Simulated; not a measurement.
Below: the electronic bands of Rb2Te, space group Fm-3m.

Computed with an electronic-structure code: DFT LDA, scalar-relativistic, plane waves, PAW. Run with cutoff 420 eV, 6×6×6 k-mesh, Gaussian occupations, smearing width 0.01 eV, band mesh 10×10×10, V/V0 0.9. Semilocal functionals usually give gaps that are too small, and light masses that are too light along with them. Spin–orbit coupling is left out, which can shift and split bands of the heavier elements.

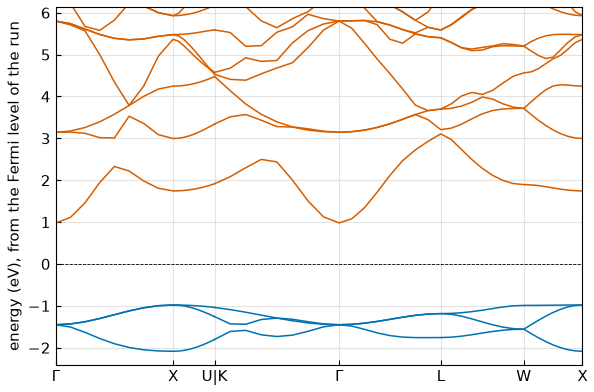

Electronic bands along the path; lines of filled and empty bands in two colours.

**Question.** Describe the result.

The path shows an indirect gap of 1.96 eV (valence top at X, conduction bottom at Γ). The least direct gap is 2.43 eV. The 34 valence electrons fill 17 bands exactly, which allows a gap.

Measured cost of this study's runs, whether or not they are used above (LDA, Rb2Te, 3 atoms, cutoff 420 eV), all on 4 threads of Arm Neoverse V1, shared host:

| run | k-mesh | dense mesh | runs | wall time |
| --- | --- | --- | --- | --- |
| SCF | 4×4×4 | – | 1 | 0.64 s |
| cell relaxation | 6×6×6 | – | 3 | 2 to 4.5 s each |
| SCF | 6×6×6 | – | 6 | 0.82 to 1.3 s each |
| SCF, dense-mesh levels and bands, from a saved state | 6×6×6 | 10×10×10 | 6 | 2.9 to 3.6 s each |
| SCF and states at listed k-points, from a saved state | 6×6×6 | – | 6 | 4.6 to 5.8 s each |

[Hosts, paths, dates, database ids (printed as entryN), source tags and the programs' standing remarks are cut or masked in the printed files.]
